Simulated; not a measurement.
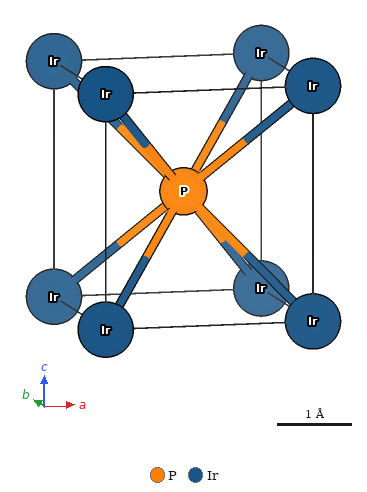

The structure as given in the input (ball-and-stick view of the cell of the calculation, seen slightly off an axis). An atom can appear more than once, as a periodic image. Near neighbours in the periodic cell (some may lie outside the picture): P has 8 Ir at 2.62 Å; Ir has 8 P at 2.62 Å.

**Single-point calculation of IrP**

IrP (P4/mmm, 2 atoms in the cell), computed with DFT PBE, scalar-relativistic, plane waves, PAW, spin-polarised.

The structure was made by a generator, so it may or may not be a known phase.

Input:
```yaml
crystal:
  lattice:
    - [2.9066520152, 0.0, 0.0]
    - [0.0, 2.9066520152, 0.0]
    - [0.0, 0.0, 3.2456233406]
  atoms:
    - { symbol: P, position: [0.5, 0.5, 0.5] }
    - { symbol: Ir, position: [0.0, 0.0, 0.0], spin: 1.0 }
basis:
  ecutwfc: 420
kpoints:
  mp_grid: { grid: [6, 6, 6] }
hamiltonian:
  xc: pbe
scf:
  occupations: { method: gaussian, width: 0.1 }
  lower_state_search: "off"
output:
  forces: true
  stress: true
  eigenvalues: true
  populations: true
magnetization:
  spin_polarized: true
```

Command:
```bash
dft run input.yaml --threads 1 --pin off --max-ram 2560MiB --backend cpu --events-out ev --progress --plain --runs-dir out
```

What the program printed:
```
Engine: dft, aarch64-unknown-linux-gnu
Pseudopotentials: kind: paw
Pseudopotential: P, paw, valence charge 5, recommended cutoff 420 eV (normal), P.paw
Pseudopotential: Ir, paw, valence charge 17, recommended cutoff 420 eV (normal), Ir.paw
Functional definition: PBE
  parameter kappa = 0.804
  parameter beta = 0.06672455060314922
  exchange = pbe_x(kappa = kappa, mu = beta*pi^2/3)
  correlation = pbe_c(beta = beta)
Crystal: 2 atoms, lattice volume = 27.421 Å³
Basis set: ecut = 420 eV, 535 PW (Γ), exchange–correlation on 40×40×48 points (8 copies of the dense FFT grid, shifted against one another)
Bands: 16, of which v1, the nominal top of the filled ones, is band 11 counted from 1 (10 counted from 0)
Symmetry: 16 space group operations
Space group: P4/mmm (ITA 123), of the structure as read, at distance tolerance 3.0e-5 Å
Magnetic group: BNS 123.339 (UNI 999), of the structure as read, at distance tolerance 3.0e-5 Å
k-points: 40 of 216
Non-local potential: P, projectors of the file, l = 0: 2, l = 1: 2, l = 2: 2
Non-local potential: Ir, projectors of the file, l = 0: 3, l = 1: 2, l = 2: 2, l = 3: 1
PAW form: soft (Blöchl's): semilocal exchange-correlation on the pseudo side does not see the compensation charge
PAW one-centre angular grid: P, 110 points (default); XC on 64 Gauss nodes
PAW one-centre angular grid: Ir, 590 points (default); XC on 64 Gauss nodes
Initial density: superposition of atomic densities (chi_scale 0.1, normalization cell)
Starting moments: Σ|m| = 1 μB on 1 of 2 sites
Initial wavefunctions: pseudopotential atomic-orbital guess
Functional: x = pbe(κ = 0.804, μ = 0.2195149727645171), c = pbe(β = 0.06672455060314922)
iter 1 solved again at ethr=8.89e-4 eV; its pass at ethr=3.10e-3 eV (dr2=1.96e-1 eV) is discarded
SCF iter   1: F=—  HF=-12690.653636 eV  |F-HF|=—  |Δ(HF+E_count)|=         —  Δρ=3.89e-2 (↑3.62e-2 ↓3.89e-2)  dr2=1.95e-1  dr2_m=2.98e-1  M=0.258 μB ∫|m|=0.272 μB  β_m=0.30  ethr=8.89e-4  ⟨swp⟩=1.0  Hψ=8234  notcnv=0
preconditioner: auto → none  [metal: Δε(μ)=0.015 eV  Ē_g=10.450 eV  σ=0.100 eV  W_gap=0.08  n_scr=6 (ndim 8)  ℏωp=26.5 eV  f_vac=0.000  D(μ)=1.74/eV (n_scr^D=18)  sad-step TF]
SCF iter   2: F=—  HF=-12690.666787 eV  |F-HF|=—  |Δ(HF+E_count)|=   1.32e-2  Δρ=2.91e-2 (↑2.91e-2 ↓2.84e-2)  dr2=9.28e-2  dr2_m=1.77e-1  M=0.191 μB ∫|m|=0.207 μB  β_m=0.30  ethr=8.86e-4  ⟨swp⟩=1.0  Hψ=1280  notcnv=0
SCF iter   3: F=—  HF=-12690.666057 eV  |F-HF|=—  |Δ(HF+E_count)|=   7.30e-4  Δρ=2.11e-2 (↑1.96e-2 ↓2.11e-2)  dr2=8.92e-3  dr2_m=1.02e-1  M=0.148 μB ∫|m|=0.164 μB  β_m=0.30  ethr=4.22e-4  ⟨swp⟩=2.9  Hψ=2181  notcnv=0
SCF iter   4: F=—  HF=-12690.678946 eV  |F-HF|=—  |Δ(HF+E_count)|=   1.29e-2  Δρ=1.58e-2 (↑1.58e-2 ↓1.57e-2)  dr2=6.51e-4  dr2_m=6.17e-2  M=0.104 μB ∫|m|=0.123 μB  β_m=0.30  ethr=4.05e-5  ⟨swp⟩=1.8  Hψ=1709  notcnv=0
SCF iter   5: F=—  HF=-12690.687394 eV  |F-HF|=—  |Δ(HF+E_count)|=   8.45e-3  Δρ=1.20e-2 (↑1.20e-2 ↓1.19e-2)  dr2=4.58e-5  dr2_m=3.59e-2  M=0.080 μB ∫|m|=0.098 μB  β_m=0.30  ethr=2.96e-6  ⟨swp⟩=2.2  Hψ=1970  notcnv=0
SCF iter   6: F=—  HF=-12690.692765 eV  |F-HF|=—  |Δ(HF+E_count)|=   5.37e-3  Δρ=9.23e-3 (↑9.23e-3 ↓9.08e-3)  dr2=3.78e-5  dr2_m=2.11e-2  M=0.061 μB ∫|m|=0.077 μB  β_m=0.30  ethr=2.08e-7  ⟨swp⟩=2.2  Hψ=2005  notcnv=0
SCF iter   7: F=—  HF=-12690.696012 eV  |F-HF|=—  |Δ(HF+E_count)|=   3.25e-3  Δρ=7.02e-3 (↑6.98e-3 ↓7.02e-3)  dr2=6.48e-6  dr2_m=1.23e-2  M=0.047 μB ∫|m|=0.062 μB  β_m=0.30  ethr=1.72e-7  ⟨swp⟩=2.4  Hψ=2066  notcnv=0
Mixer restart at iter 7: flushing history
spin-set hold released at iteration 7 (site moments contracting): the magnetisation degrees of freedom join the quasi-Newton model from the next iteration; the mixer history was flushed
SCF iter   8: F=—  HF=-12690.697972 eV  |F-HF|=—  |Δ(HF+E_count)|=   1.96e-3  Δρ=5.43e-3 (↑5.43e-3 ↓5.33e-3)  dr2=9.58e-6  dr2_m=7.27e-3  M=0.037 μB ∫|m|=0.049 μB  β_m=0.65  ethr=2.94e-8  ⟨swp⟩=2.1  Hψ=2203  notcnv=0
SCF iter   9: F=—  HF=-12690.701188 eV  |F-HF|=—  |Δ(HF+E_count)|=   3.22e-3  Δρ=8.62e-4 (↑5.50e-4 ↓8.62e-4)  dr2=7.69e-4  dr2_m=2.74e-5  M=0.002 μB ∫|m|=0.006 μB  β_m=0.48  ethr=2.94e-8  ⟨swp⟩=3.3  Hψ=2852  notcnv=0
SCF iter  10: F=—  HF=-12690.701032 eV  |F-HF|=—  |Δ(HF+E_count)|=   1.56e-4  Δρ=3.40e-4 (↑3.40e-4 ↓3.03e-4)  dr2=1.67e-6  dr2_m=2.59e-5  M=0.002 μB ∫|m|=0.005 μB  β_m=0.72  ethr=2.94e-8  ⟨swp⟩=2.9  Hψ=2460  notcnv=0
SCF iter  11: F=—  HF=-12690.701056 eV  |F-HF|=—  |Δ(HF+E_count)|=   2.44e-5  Δρ=1.46e-4 (↑1.46e-4 ↓1.46e-4)  dr2=5.78e-8  dr2_m=5.36e-6  M=0.001 μB ∫|m|=0.003 μB  β_m=0.86  ethr=7.57e-9  ⟨swp⟩=2.0  Hψ=2185  notcnv=0
SCF iter  12: F=—  HF=-12690.701063 eV  |F-HF|=—  |Δ(HF+E_count)|=   7.06e-6  Δρ=1.71e-5 (↑1.71e-5 ↓1.06e-5)  dr2=1.36e-7  dr2_m=2.23e-8  M=0.000 μB ∫|m|=0.000 μB  β_m=0.76  ethr=2.63e-10  ⟨swp⟩=6.4  Hψ=5949  notcnv=0
iter 13 did not close the SCF: its close was put off for a magnetic moment that had not settled (scf_convergence_deferred on its scf_iter line)
SCF iter  13: F=-12690.701063 eV  HF=-12690.701063 eV  |F-HF|=3.97e-9  |Δ(HF+E_count)|=   3.19e-8  Δρ=4.96e-6 (↑4.32e-6 ↓4.96e-6)  dr2=1.24e-9  dr2_m=5.24e-9  M=-0.000 μB ∫|m|=0.000 μB  β_m=0.88  ethr=2.63e-10  ⟨swp⟩=2.0  Hψ=4460  notcnv=0
iter 14 did not close the SCF: its close was put off for a magnetic moment that had not settled (scf_convergence_deferred on its scf_iter line)
SCF iter  14: F=-12690.701063 eV  HF=-12690.701063 eV  |F-HF|=2.73e-11  |Δ(HF+E_count)|=   5.97e-9  Δρ=6.13e-7 (↑4.68e-7 ↓6.13e-7)  dr2=5.29e-11  dr2_m=5.01e-11  M=-0.000 μB ∫|m|=0.000 μB  β_m=0.86  ethr=5.64e-12  ⟨swp⟩=1.0  Hψ=3759  notcnv=0
SCF iter  15: F=-12690.701063 eV  HF=-12690.701063 eV  |F-HF|=0.00e0  |Δ(HF+E_count)|=  4.91e-11  Δρ=1.10e-7 (↑1.10e-7 ↓1.04e-7)  dr2=2.25e-12  dr2_m=2.10e-12  M=0.000 μB ∫|m|=0.000 μB  ethr=1.00e-12  ⟨swp⟩=1.0  Hψ=3170  notcnv=0
WARN: the starting moments were not kept: the SCF closed with an absolute magnetisation of 1.4e-6 μB, where they sum to 1 μB in size (1 site). That is at most 0.1 of that sum. Measured as dr2_m measures the in/out step, that magnetisation stands 3.5e-13 eV from none, at or under the dr2_threshold of 1.0e-7 eV: it is no larger than a step whose dr2_m would equal this threshold. The system may hold no moment; this SCF shows only that its start led to no more than that. To try another start: raise the starting moments (crystal.atoms[].spin, magnetization.per_species, magnetization.initial_magnetization, or on a non-collinear deck that types none of these the spinor_matrix: blocks that start its atoms; where the total moment is fixed, keep their sum and leave initial_magnetization as it is; typed ones take the place of any that the run laid by itself, positive ones on a crystal's lanthanoids without a Hubbard term where scf.initial_density.shell_occupations: [] is typed) or, if the notice of its spin-set hold's release reads "site moments contracting" or "site moments show no strong build", lengthen the hold (scf.mixing.spin_hold: { on: { confirm: 4 } }). Each may lead to a state that holds a moment. A second SCF, from the converged charge density, with the starting moments and any scf.initial_density.shell_occupations laid on it anew, would have followed, and was not run: the deck does not ask for one (magnetization.retry_lost_moments is false, the default). To let it run, set magnetization.retry_lost_moments: true and run the deck again, where that key's refused combinations let it; where memory then withholds it, that run's warning says so.
SCF 1 converged in 15 iterations: F = -12690.701063 eV  dr2 = 2.25e-12
  greatest PAW one-centre occupation: 1.000 electrons in one spin orbital (limit 2), on the Ir atom at site 1 (counted from 0), in its partial waves of l = 0
```

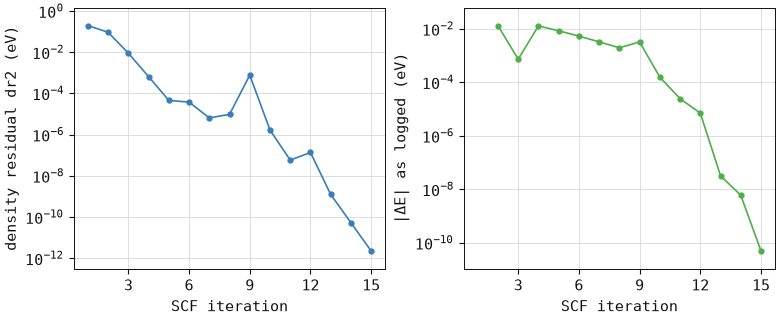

Convergence of the self-consistent field: density residual dr2 and size of the energy change against the SCF iteration. The residual falls unevenly and jumps up by a factor of two or more 2 times on the way down.

```
SCF converged after 15 iterations
Magnetization: 0.0000 μB (11.0000 up, 11.0000 down)
Absolute magnetization: 0.0000 μB (∫|ρ↑−ρ↓|, with the PAW one-centre terms)
Spin contamination: 0.0000 ħ² per cell (⟨S²⟩ above its minimum at these occupations)
Per-site moments (μB) at R_I (Å): [(6.33862922180467e-7, 1.0802327307871369), (-4.4832277093998663e-7, 1.0802327307871369)]
Free energy (F): -12690.701063 eV
Harris-Foulkes:  -12690.701063 eV  (|F-HF|=0.00e0)
Internal energy: -12690.696015 eV  (E = F + TS)
E sigma→0 (E₀):  -12690.698539 eV
Entropy (-TS):   -0.005048 eV (-2.524 meV/atom)
Fermi energy:    19.637553 eV
--- Per-component energies (eV) ---
  E_band       = -124.591833
  E_kinetic    = 696.621956
  E_local      = -1518.295151  (includes V_loc(G=0)·N_el)
  E_nonlocal   = 106.368943
  E_hartree    = 596.439626
  E_xc         = -330.445549
  E_vxc        = -362.298685  (∫ρ·V_xc dr)
  E_paw        = -9792.980109  (= ΣΔE_a)
  E_vpaw       = -239.868267  (= ΣTr[D̂ρ^β])
  E_aug_tail   = 0.000065  (compensation charges beyond the density's cutoff)
  E_ewald      = -2448.405798
  E_smearing   = -0.005048  (= −TS)
  E_closure    = -0.000000  (closes the sum)
  Σ components = -12690.701063   (vs F -12690.701063, Δ=0.00e0)
--- Forces (eV/Å), atoms counted from 1 ---
  atom   1  P      0.00000000    -0.00000000     0.00000000
  atom   2  Ir    -0.00000000     0.00000000     0.00000000
  max |Σ_I F_I| component: 9.86e-31 eV/Å
--- Stress (GPa, compression-positive) ---
       -0.222688       0.000000       0.000000
        0.000000      -0.222688       0.000000
        0.000000       0.000000       0.293430
  P = ⅓ Tr σ = -0.0506 GPa (-0.506 kbar)
--- Band table (eV; the first three rows and the last of 80) ---
  k-point 0 ↑: bands = ["-73.0460", "-29.9117", "-29.9117", "-29.8524", "4.2569", "13.8561", "13.9219", "17.5695", "17.6994", "17.6994", "18.3196", "20.0251", "20.0251", "23.5354", "27.7110", "28.8373"]
  k-point 1 ↑: bands = ["-73.0457", "-29.9105", "-29.9105", "-29.8687", "4.6627", "13.1445", "13.9797", "16.8916", "16.8916", "17.1914", "18.3625", "21.2383", "21.2383", "25.2713", "26.7652", "29.0206"]
  k-point 2 ↑: bands = ["-73.0449", "-29.9081", "-29.9081", "-29.9012", "5.7642", "11.0447", "14.2473", "15.9772", "15.9772", "17.7389", "18.4501", "23.3018", "23.3018", "25.2906", "27.0688", "29.6088"]
  k-point 39 ↓: bands = ["-73.0276", "-30.0939", "-30.0939", "-29.8709", "11.3406", "11.5947", "11.6038", "11.6038", "19.0974", "19.9211", "21.1335", "21.4200", "21.4200", "23.2215", "23.2215", "24.2747"]
--- Löwdin populations: 2 sites ---
  site symbol       q [e]    m [muB]
     0      P      5.0672     0.0000
     1     Ir     16.6575    -0.0000
  spilling = 0.012512 (of n_electrons = 22.000000)
```

File populations.tsv:
```
# site	symbol	l	j	q_up	q_dn
# orbitals = lowdin
# n_electrons = 22.000000
# spilling = 0.012512
0	P	0_3S	-	0.867752	0.867752
0	P	1_3P	-	1.665857	1.665857
1	Ir	0_5S	-	0.993931	0.993931
1	Ir	0_6S	-	0.350277	0.350277
1	Ir	1_5P	-	2.997276	2.997276
1	Ir	2_5D	-	3.987279	3.987279
```

Results in brief:

| quantity | value |
| --- | --- |
| outcome | converged |
| space group (tolerance 0.01 Å) | P4/mmm (123) |
| electrons treated | 22 |
| free energy | −12690.7011 eV |
| Fermi energy | 19.638 eV |
| gap on the k-point mesh | none (metallic) |
| net moment of the cell | 0.00 μB |
| integrated absolute moment | 0.00 μB |
| pressure | −0.05 GPa |
| largest force (length of the vector) | under 0.001 eV/Å |
| hardware | 1 thread of Arm Neoverse N1, 98 GiB of memory available, shared host |
| wall time | 6.6 s |
| peak memory | 0.28 GiB |

Notes:

Warnings of the run: some starting moments were not kept. Spin–orbit coupling is left out, which matters for Ir.
